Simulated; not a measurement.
# Rb2NaYF6: normal modes, part 2 of 3

This session takes Rb2NaYF6 and sets out to relax the cell and get the zone-centre phonons.

DFT PBE, scalar-relativistic, plane waves, PAW. The steps go on from the part before.

## Step 3: Full relaxation

Input file input.yaml:

```yaml
crystal:
  lattice:
    - [0.0, 4.4475, 4.4475]
    - [4.4475, 0.0, 4.4475]
    - [4.4475, 4.4475, 0.0]
  atoms:
    - { symbol: Rb, position: [0.25, 0.25, 0.25] }
    - { symbol: Rb, position: [0.75, 0.75, 0.75] }
    - { symbol: Na, position: [0.5, 0.5, 0.5] }
    - { symbol: "Y", position: [0.0, 0.0, 0.0] }
    - { symbol: F, position: [0.756, 0.244, 0.244] }
    - { symbol: F, position: [0.244, 0.756, 0.244] }
    - { symbol: F, position: [0.244, 0.756, 0.756] }
    - { symbol: F, position: [0.756, 0.244, 0.756] }
    - { symbol: F, position: [0.244, 0.244, 0.756] }
    - { symbol: F, position: [0.756, 0.756, 0.244] }
basis:
  ecutwfc: 420
kpoints:
  mp_grid: { grid: [6, 6, 6] }
hamiltonian:
  xc: pbe
scf:
  occupations: { method: gaussian, width: 0.02 }
output:
  forces: true
  stress: true
  eigenvalues: true
  write_density: true
  write_potential: true
  elf: true
  volumetric_format: npy
relax:
  adjacent_minimum: "off"
  f_tol: 0.005
  max_steps: 80
  cell: { stress_tol: 0.05 }
```

Command:

```
$ dft run input.yaml --threads 2 --pin off --max-ram 5120MiB --backend cpu --events-out ev --progress --plain --runs-dir out
```

The log of the run:

```text
Warning: RAYON_NUM_THREADS=2 ignored (pool sized by the plan → 2); use --threads N
Engine: dft, aarch64-unknown-linux-gnu
Pseudopotentials: kind: paw
Pseudopotential: Rb, paw, valence charge 9, recommended cutoff 420 eV (normal), Rb.paw
Pseudopotential: Na, paw, valence charge 9, recommended cutoff 420 eV (normal), Na.paw
Pseudopotential: Y, paw, valence charge 11, recommended cutoff 420 eV (normal), Y.paw
Pseudopotential: F, paw, valence charge 7, recommended cutoff 420 eV (normal), F.paw
Functional definition: PBE
  parameter kappa = 0.804
  parameter beta = 0.06672455060314922
  exchange = pbe_x(kappa = kappa, mu = beta*pi^2/3)
  correlation = pbe_c(beta = beta)
Crystal: 10 atoms, lattice volume = 175.945 Å³
Basis set: ecut = 420 eV, 3479 PW (Γ), exchange–correlation on 90×90×90 points (8 copies of the dense FFT grid, shifted against one another)
Bands: 50, of which v1, the nominal top of the filled ones, is band 40 counted from 1 (39 counted from 0)
Symmetry: 48 space group operations
Space group: Fm-3m (ITA 225), of the structure as read, at distance tolerance 5.6e-5 Å
k-points: 16 of 216
Non-local potential: Rb, projectors of the file, l = 0: 3, l = 1: 2, l = 2: 2
Non-local potential: Na, projectors of the file, l = 0: 3, l = 1: 2, l = 2: 1
Non-local potential: Y, projectors of the file, l = 0: 3, l = 1: 2, l = 2: 2, l = 3: 1
Non-local potential: F, projectors of the file, l = 0: 2, l = 1: 2, l = 2: 1
PAW form: soft (Blöchl's): semilocal exchange-correlation on the pseudo side does not see the compensation charge
PAW one-centre angular grid: Rb, 110 points (default); XC on 64 Gauss nodes
PAW one-centre angular grid: Na, 110 points (default); XC on 64 Gauss nodes
PAW one-centre angular grid: Y, 590 points (default); XC on 64 Gauss nodes
PAW one-centre angular grid: F, 110 points (default); XC on 64 Gauss nodes
Initial density: superposition of atomic densities (neutral atoms: chi_scale 0, normalization atom), corrected by the library's trained network
Initial wavefunctions: pseudopotential atomic-orbital guess
Functional: x = pbe(κ = 0.804, μ = 0.2195149727645171), c = pbe(β = 0.06672455060314922)
SCF iter   1: F=—  HF=-16736.527206 eV  |F-HF|=—  |Δ(HF+E_count)|=         —  Δρ=4.19e-4  dr2=8.82e-5  ethr=1.77e-3  ⟨swp⟩=7.4  Hψ=3625  notcnv=0  defer=2
preconditioner: auto → Resta (q_TF=auto, 2.392 Å⁻¹)  ε∞=2.8  [insulator: Δε(μ)=6.657 eV  Ē_g=18.049 eV  σ=0.020 eV  W_gap=1.00  n_scr=50 (ndim 8)  ℏωp=24.4 eV  f_vac=0.077  D(μ)=0.00/eV (n_scr^D=0)  ε∞_Penn≈2.8]
SCF iter   2: F=—  HF=-16736.528308 eV  |F-HF|=—  |Δ(HF+E_count)|=   1.10e-3  Δρ=2.22e-4  dr2=3.24e-5  ethr=1.10e-7  ⟨swp⟩=3.1  Hψ=2023  notcnv=0  defer=43
SCF iter   3: F=—  HF=-16736.528538 eV  |F-HF|=—  |Δ(HF+E_count)|=   2.30e-4  Δρ=1.71e-4  dr2=3.45e-5  ethr=4.05e-8  ⟨swp⟩=2.0  Hψ=1371  notcnv=0  defer=43
SCF iter   4: F=—  HF=-16736.528528 eV  |F-HF|=—  |Δ(HF+E_count)|=   9.74e-6  Δρ=3.46e-5  dr2=1.62e-6  ethr=4.05e-8  ⟨swp⟩=2.0  Hψ=1035  notcnv=0  defer=43
SCF iter   5: F=—  HF=-16736.528529 eV  |F-HF|=—  |Δ(HF+E_count)|=   1.55e-6  Δρ=1.26e-5  dr2=2.68e-7  ethr=2.03e-9  ⟨swp⟩=2.7  Hψ=1339  notcnv=0  defer=43
SCF iter   6: F=-16736.528530 eV  HF=-16736.528530 eV  |F-HF|=2.56e-8  |Δ(HF+E_count)|=   4.13e-8  Δρ=4.74e-6  dr2=3.81e-8  ethr=1.25e-10  ⟨swp⟩=14.4  Hψ=5549  notcnv=0
SCF 1 converged in 6 iterations: F = -16736.528530 eV  dr2 = 3.81e-8
relax step   1: F+E_penalty+E_count = -16736.52852951 eV  Δ(F+E_penalty+E_count) = +0.000e0 eV  max|allowed force component| = 5.288e-2 eV/Å  Δτ_max = 0.0000 Å  P = +1.258 GPa  Ω = 175.945 Å³  (6 SCF iters, dr2 threshold 1.00e-7 eV, accepted)
Crystal: 10 atoms, lattice volume = 179.614 Å³
Initial density: handed on by an earlier stage of this run
Initial wavefunctions: those handed on with the density
iter 1 solved again at ethr=6.71e-6 eV; its pass at ethr=3.10e-3 eV (dr2=5.37e-3 eV) is discarded
SCF iter   1: F=—  HF=-16736.540980 eV  |F-HF|=—  |Δ(HF+E_count)|=         —  Δρ=1.65e-3  dr2=5.71e-3  ethr=6.71e-6  ⟨swp⟩=2.2  Hψ=4124  notcnv=0
preconditioner: auto → Resta (q_TF=auto, 2.384 Å⁻¹)  ε∞=2.8  [insulator: Δε(μ)=6.596 eV  Ē_g=17.990 eV  σ=0.020 eV  W_gap=1.00  n_scr=50 (ndim 8)  ℏωp=24.2 eV  f_vac=0.089  D(μ)=0.00/eV (n_scr^D=0)  ε∞_Penn≈2.8]
SCF iter   2: F=—  HF=-16736.539183 eV  |F-HF|=—  |Δ(HF+E_count)|=   1.80e-3  Δρ=9.13e-4  dr2=9.19e-4  ethr=6.71e-6  ⟨swp⟩=2.0  Hψ=1390  notcnv=0
SCF iter   3: F=—  HF=-16736.539406 eV  |F-HF|=—  |Δ(HF+E_count)|=   2.22e-4  Δρ=3.13e-4  dr2=1.98e-4  ethr=1.15e-6  ⟨swp⟩=2.0  Hψ=1088  notcnv=0
SCF iter   4: F=—  HF=-16736.539363 eV  |F-HF|=—  |Δ(HF+E_count)|=   4.26e-5  Δρ=9.29e-5  dr2=1.68e-5  ethr=2.47e-7  ⟨swp⟩=2.7  Hψ=1447  notcnv=0
SCF iter   5: F=-16736.539367 eV  HF=-16736.539367 eV  |F-HF|=2.69e-7  |Δ(HF+E_count)|=   3.83e-6  Δρ=2.29e-5  dr2=6.42e-7  ethr=1.25e-9  ⟨swp⟩=10.7  Hψ=6427  notcnv=0
SCF 2 converged in 5 iterations: F = -16736.539367 eV  dr2 = 6.42e-7
relax step   2: F+E_penalty+E_count = -16736.53936715 eV  Δ(F+E_penalty+E_count) = -1.084e-2 eV  max|allowed force component| = 9.440e-2 eV/Å  Δτ_max = 0.0064 Å  P = +0.246 GPa  Ω = 179.614 Å³  energy of the carried Pulay correction = -9.064e-3 eV  (5 SCF iters, dr2 threshold 1.00e-6 eV, accepted)
Crystal: 10 atoms, lattice volume = 181.581 Å³
Basis set: ecut = 420 eV, 3527 PW (Γ), exchange–correlation on 90×90×90 points (8 copies of the dense FFT grid, shifted against one another)
iter 1 solved again at ethr=2.96e-6 eV; its pass at ethr=3.10e-3 eV (dr2=2.37e-3 eV) is discarded
SCF iter   1: F=—  HF=-16736.539612 eV  |F-HF|=—  |Δ(HF+E_count)|=         —  Δρ=1.56e-3  dr2=2.57e-3  ethr=2.96e-6  ⟨swp⟩=2.3  Hψ=3555  notcnv=0
preconditioner: auto → Resta (q_TF=auto, 2.380 Å⁻¹)  ε∞=2.8  [insulator: Δε(μ)=6.538 eV  Ē_g=17.970 eV  σ=0.020 eV  W_gap=1.00  n_scr=50 (ndim 8)  ℏωp=24.0 eV  f_vac=0.093  D(μ)=0.00/eV (n_scr^D=0)  ε∞_Penn≈2.8]
SCF iter   2: F=—  HF=-16736.538845 eV  |F-HF|=—  |Δ(HF+E_count)|=   7.67e-4  Δρ=7.59e-4  dr2=4.21e-4  ethr=2.96e-6  ⟨swp⟩=2.0  Hψ=1088  notcnv=0
SCF iter   3: F=—  HF=-16736.539256 eV  |F-HF|=—  |Δ(HF+E_count)|=   4.12e-4  Δρ=2.83e-4  dr2=8.20e-5  ethr=5.26e-7  ⟨swp⟩=2.0  Hψ=1322  notcnv=0
SCF iter   4: F=—  HF=-16736.539241 eV  |F-HF|=—  |Δ(HF+E_count)|=   1.55e-5  Δρ=7.67e-5  dr2=6.98e-6  ethr=1.03e-7  ⟨swp⟩=2.0  Hψ=1088  notcnv=0
SCF iter   5: F=-16736.539242 eV  HF=-16736.539242 eV  |F-HF|=3.42e-8  |Δ(HF+E_count)|=   6.51e-7  Δρ=1.52e-5  dr2=2.37e-7  ethr=6.96e-10  ⟨swp⟩=9.9  Hψ=6466  notcnv=0
SCF 3 converged in 5 iterations: F = -16736.539242 eV  dr2 = 2.37e-7
relax step   3: F+E_penalty+E_count = -16736.53924160 eV  Δ(F+E_penalty+E_count) = +1.256e-4 eV  max|allowed force component| = 6.434e-3 eV/Å  Δτ_max = 0.0112 Å  P = +0.032 GPa  Ω = 181.581 Å³  energy of the carried Pulay correction = -1.385e-2 eV  (5 SCF iters, dr2 threshold 5.57e-7 eV, accepted)
[... 9 lines left out ...]
relax step   4: F+E_penalty+E_count = -16736.53907106 eV  Δ(F+E_penalty+E_count) = +1.705e-4 eV  max|allowed force component| = 1.522e-4 eV/Å  Δτ_max = 0.0002 Å  P = -0.001 GPa  Ω = 181.656 Å³  energy of the carried Pulay correction = -1.403e-2 eV  (5 SCF iters, dr2 threshold 2.59e-9 eV, accepted)
[... 9 lines left out ...]
relax step   5: F+E_penalty+E_count = -16736.55727583 eV  Δ(F+E_penalty+E_count) = -1.820e-2 eV  max|allowed force component| = 4.184e-4 eV/Å  Δτ_max = 0.0000 Å  P = +0.203 GPa  Ω = 181.656 Å³  stress off target by 2.03e-1 GPa  SCF on the basis re-selected at this cell (its energy is not comparable with the rows above)  (6 SCF iters)
[... 10 lines left out ...]
relax step   6: F+E_penalty+E_count = -16736.55576056 eV  Δ(F+E_penalty+E_count) = +1.515e-3 eV  max|allowed force component| = 4.168e-4 eV/Å  Δτ_max = 0.0022 Å  P = +0.027 GPa  Ω = 182.539 Å³  energy of the carried Pulay correction = -2.147e-3 eV  (5 SCF iters, dr2 threshold 1.03e-7 eV, accepted)
iter 1 solved again at ethr=3.47e-8 eV; its pass at ethr=3.10e-3 eV (dr2=2.78e-5 eV) is discarded
SCF iter   1: F=—  HF=-16736.557191 eV  |F-HF|=—  |Δ(HF+E_count)|=         —  Δρ=7.70e-5  dr2=6.73e-7  ethr=3.47e-8  ⟨swp⟩=3.8  Hψ=6175  notcnv=0
preconditioner: auto → Resta (q_TF=auto, 2.378 Å⁻¹)  ε∞=2.8  [insulator: Δε(μ)=6.493 eV  Ē_g=17.946 eV  σ=0.020 eV  W_gap=1.00  n_scr=50 (ndim 8)  ℏωp=24.0 eV  f_vac=0.094  D(μ)=0.00/eV (n_scr^D=0)  ε∞_Penn≈2.8]
SCF iter   2: F=—  HF=-16736.557862 eV  |F-HF|=—  |Δ(HF+E_count)|=   6.71e-4  Δρ=3.72e-5  dr2=2.05e-7  ethr=8.41e-10  ⟨swp⟩=2.0  Hψ=1440  notcnv=0
SCF iter   3: F=—  HF=-16736.557911 eV  |F-HF|=—  |Δ(HF+E_count)|=   4.93e-5  Δρ=1.43e-5  dr2=2.49e-8  ethr=2.57e-10  ⟨swp⟩=2.0  Hψ=1132  notcnv=0
SCF iter   4: F=—  HF=-16736.557919 eV  |F-HF|=—  |Δ(HF+E_count)|=   7.59e-6  Δρ=5.29e-7  dr2=5.26e-10  ethr=3.11e-11  ⟨swp⟩=2.0  Hψ=1328  notcnv=0
SCF iter   5: F=-16736.557919 eV  HF=-16736.557919 eV  |F-HF|=3.02e-10  |Δ(HF+E_count)|=  7.89e-10  Δρ=1.53e-7  dr2=6.74e-11  ethr=1.00e-12  ⟨swp⟩=7.5  Hψ=3906  notcnv=0
SCF 7 converged in 5 iterations: F = -16736.557919 eV  dr2 = 6.74e-11
relax step   7: F+E_penalty+E_count = -16736.55791897 eV  Δ(F+E_penalty+E_count) = -2.158e-3 eV  max|allowed force component| = 3.797e-4 eV/Å  Δτ_max = 0.0000 Å  P = +0.039 GPa  Ω = 182.539 Å³  stress off target by 3.86e-2 GPa  SCF on the basis re-selected at this cell (its energy is not comparable with the rows above)  (5 SCF iters)
basis re-selected at this cell: Δ(F+E_penalty+E_count) = -2.158e-3 eV, ΔP = +0.011 GPa vs the last step (what re-selecting the basis moved, of the pressure what is left beyond the Pulay correction that the steps carried, after the strain that the cell walked since its last selection, with what the two solves' SCF thresholds leave and, on support functions, any second-order correction that the steps lacked; it is no measure of the basis error at this ecutwfc). This SCF's stress stands 3.86e-2 GPa from its target on what of the cell is left free (relax.cell.stress_tol is 5.00e-2 GPa) and its largest allowed force component is 3.80e-4 eV/Å (relax.f_tol is 5.00e-3 eV/Å): within both
SCF converged after 5 iterations
Free energy (F): -16736.557919 eV
Harris-Foulkes:  -16736.557919 eV  (|F-HF|=3.02e-10)
Internal energy: -16736.557919 eV  (E = F + TS)
E sigma→0 (E₀):  -16736.557919 eV
Fermi energy:    4.640298 eV
--- Per-component energies (eV) ---
  E_band       = -707.164364
  E_kinetic    = 2054.532127
  E_local      = -6909.224856  (includes V_loc(G=0)·N_el)
  E_nonlocal   = 950.481910
  E_hartree    = 2451.686870
  E_xc         = -958.114631
  E_vxc        = -1143.889960  (∫ρ·V_xc dr)
  E_paw        = -9526.966892  (= ΣΔE_a)
  E_vpaw       = -562.449926  (= ΣTr[D̂ρ^β])
  E_aug_tail   = 0.012318  (compensation charges beyond the density's cutoff)
  E_ewald      = -4798.964764
  E_smearing   = -0.000000  (= −TS)
  E_closure    = 0.000000  (closes the sum)
  Σ components = -16736.557919   (vs F -16736.557919, Δ=0.00e0)
--- Forces (eV/Å), atoms counted from 1 ---
  atom   1  Rb    -0.00000000    -0.00000000    -0.00000000
  atom   2  Rb     0.00000000     0.00000000     0.00000000
  atom   3  Na     0.00000000    -0.00000000    -0.00000000
  atom   4  Y      0.00000000    -0.00000000     0.00000000
  atom   5  F     -0.00037974    -0.00000000    -0.00000000
  atom   6  F      0.00000000    -0.00037974     0.00000000
  atom   7  F      0.00037974     0.00000000    -0.00000000
  atom   8  F     -0.00000000     0.00037974    -0.00000000
  atom   9  F     -0.00000000     0.00000000    -0.00037974
  atom  10  F     -0.00000000     0.00000000     0.00037974
  max |Σ_I F_I| component: 5.06e-18 eV/Å
--- Stress (GPa, compression-positive) ---
        0.038569      -0.000000      -0.000000
       -0.000000       0.038569       0.000000
       -0.000000      -0.000000       0.038569
  P = ⅓ Tr σ = 0.0386 GPa (0.386 kbar)
--- Band table (eV; the first three rows and the last of 16) ---
  k-point 0: bands = ["-45.2550", "-36.5825", "-21.4895", "-21.4600", "-18.6558", "-18.6558", "-18.6558", "-17.7950", "-17.7254", "-17.7254", "-17.1704", "-17.1704", "-17.1704", "-15.5837", "-15.5837", "-15.5837", "-5.7067", "-5.7067", "-5.7067", "-5.5514", "-5.5514", "-5.5514", "-0.3320", "0.0409", "0.0409", "0.2651", "0.2651", "0.2651", "0.6297", "0.6297", "0.6297", "1.0036", "1.0036", "1.0036", "1.2214", "1.2214", "1.2214", "1.3940", "1.3940", "1.3940", "7.8865", "9.7685", "9.7685", "9.7685", "10.4983", "10.4983", "11.0915", "11.0915", "11.0915", "13.3327"]
  k-point 1: bands = ["-45.2550", "-36.5825", "-21.4872", "-21.4614", "-18.6547", "-18.6453", "-18.6453", "-17.8191", "-17.7669", "-17.7669", "-17.1380", "-17.1348", "-17.1348", "-15.5978", "-15.5881", "-15.5881", "-5.6909", "-5.6909", "-5.6748", "-5.5561", "-5.5561", "-5.5426", "-0.2676", "-0.0001", "-0.0001", "0.2243", "0.2818", "0.2818", "0.5730", "0.6940", "0.6940", "0.9574", "0.9574", "1.0256", "1.0980", "1.2028", "1.2028", "1.3575", "1.3575", "1.3694", "8.1745", "9.7859", "9.7872", "9.7872", "10.6562", "10.6562", "11.1274", "11.2515", "11.2515", "12.8981"]
  k-point 2: bands = ["-45.2550", "-36.5825", "-21.4811", "-21.4659", "-18.6524", "-18.6227", "-18.6227", "-17.8626", "-17.8415", "-17.8415", "-17.0771", "-17.0736", "-17.0736", "-15.6271", "-15.5970", "-15.5970", "-5.6517", "-5.6517", "-5.6040", "-5.5733", "-5.5733", "-5.5306", "-0.1313", "-0.0677", "-0.0677", "0.1888", "0.3300", "0.3300", "0.4558", "0.7878", "0.7878", "0.8097", "0.8875", "0.8875", "1.0835", "1.1703", "1.1703", "1.2690", "1.2690", "1.3081", "8.9242", "9.8239", "9.8239", "9.8574", "10.7711", "11.0747", "11.0747", "11.6067", "11.6067", "12.8721"]
  k-point 15: bands = ["-45.2550", "-36.5825", "-21.4753", "-21.4696", "-18.6580", "-18.6542", "-18.6363", "-17.8572", "-17.7715", "-17.7309", "-17.1695", "-17.1692", "-17.0748", "-15.6070", "-15.5832", "-15.5825", "-5.6361", "-5.6162", "-5.6140", "-5.5541", "-5.5139", "-5.4950", "-0.3956", "-0.0446", "0.0224", "0.1530", "0.2455", "0.4595", "0.6712", "0.7207", "0.7316", "0.8072", "0.8761", "0.9288", "0.9863", "1.0223", "1.0657", "1.0998", "1.1852", "1.3313", "9.8670", "9.8890", "9.9316", "10.2945", "10.6553", "11.0028", "11.0975", "11.6099", "12.2089", "12.4368"]
--- Relaxed structure (5 steps of the walk, 5 accepted, 2 SCFs on fresh bases) ---
  F+E_penalty+E_count = -16736.55791897 eV   max|allowed force component| = 3.797e-4 eV/Å   (the final SCF, on the basis selected at the relaxed cell)
  cell:  # Å, volume = 182.5389 Å³
    - [-6.711560349579659e-34, 4.502376183410971, 4.502376183410971]
    - [4.502376183410971, -7.643058049343389e-35, 4.502376183410971]
    - [4.502376183410971, 4.502376183410971, -1.231646958576481e-33]
  atoms:
    - { symbol: Rb, position: [0.25, 0.25, 0.25] }
    - { symbol: Rb, position: [0.75, 0.75, 0.75] }
    - { symbol: Na, position: [0.5, 0.5, 0.5] }
    - { symbol: Y, position: [6.368697415668011e-20, 5.0279190123696106e-20, -7.587586873212162e-20] }
    - { symbol: F, position: [0.7581989007541142, 0.24180109924588578, 0.24180109924588578] }
    - { symbol: F, position: [0.24180109924588578, 0.7581989007541142, 0.24180109924588578] }
    - { symbol: F, position: [0.24180109924588555, 0.7581989007541144, 0.7581989007541146] }
    - { symbol: F, position: [0.7581989007541144, 0.24180109924588555, 0.7581989007541146] }
    - { symbol: F, position: [0.24180109924588575, 0.24180109924588575, 0.7581989007541142] }
    - { symbol: F, position: [0.7581989007541144, 0.7581989007541144, 0.24180109924588555] }
```

Wall time 37 s (2 threads of Arm Neoverse V1, shared host); peak memory 0.54 GiB.

Step by step:

```csv
step,E - E(step 1) (eV/cell),largest force component (eV/Å),pressure (GPa),volume (Å³)
1,0.0000,0.0529,1.26,175.95
2,-0.0108,0.0944,0.25,179.61
3,-0.0107,0.0064,0.03,181.58
4,-0.0105,0.0002,0.00,181.66
5,-0.0287,0.0004,0.20,181.66
6,-0.0272,0.0004,0.03,182.54
7,-0.0294,0.0004,0.04,182.54
```

Step 1 is the start. Steps 5, 7 each repeat the geometry before them on a plane-wave basis chosen anew, so the energy can jump there without any move.

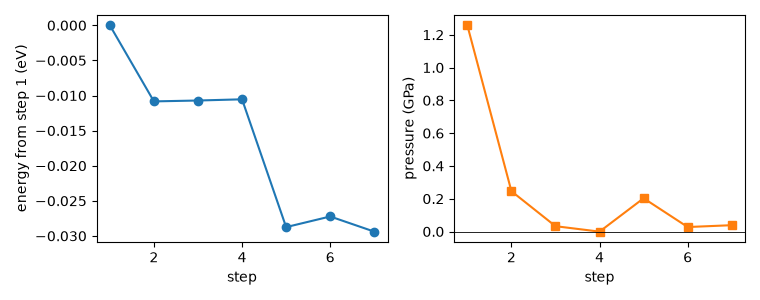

Energy and pressure along the relaxation.

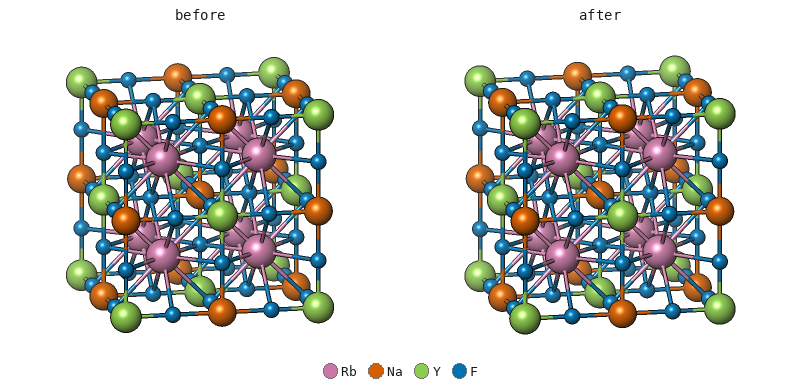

The structure before (left) and after (right) the relaxation, drawn at the same scale.

Lengths and angles in the start's conventional setting:

|  | before | after | change |
| --- | --- | --- | --- |
| a (Å) | 8.895 | 9.005 | +1.2 % |
| b (Å) | 8.895 | 9.005 | +1.2 % |
| c (Å) | 8.895 | 9.005 | +1.2 % |
| volume (Å³/atom) | 17.59 | 18.25 | +3.7 % |
| shortest distance (Å) | 2.170 | 2.177 | +0.3 % |
| space group (0.01 Å) | Fm-3m | Fm-3m | same |

The run keeps the 48 symmetry operations of the start, so it could not have lowered the symmetry.

Axes a, b and c in the maps are those of this run's conventional cell (a, b, c = 9.005, 9.005, 9.005 Å).

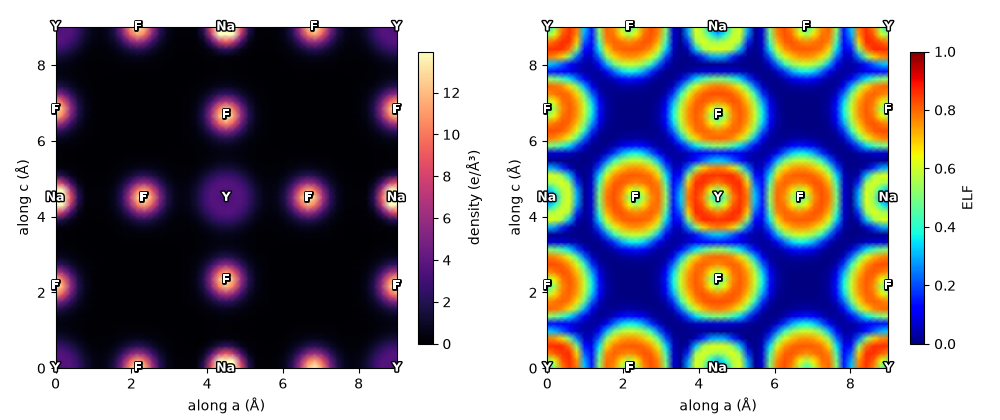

Density (left) and ELF (right) in a lattice plane of the grid's cell (edges 9.00 and 9.00 Å, at 0.000 of the third edge), which holds Na and Y and F. Only atoms in the plane are labelled; the density scale stops at 13.96 e/Å³. Both are smooth fields of the valence electrons: close to the nuclei they are not physical.

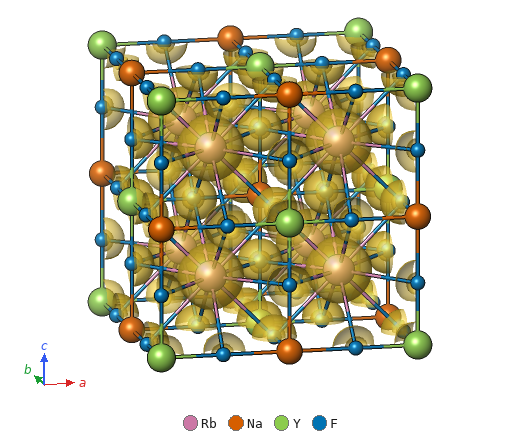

Surface of ELF = 0.76, drawn in one cell.

Maxima of ELF outside the ion cores: 0.82 in the shell around F, 0.6 Å from F.

(Part 2 of 3 ends here.)
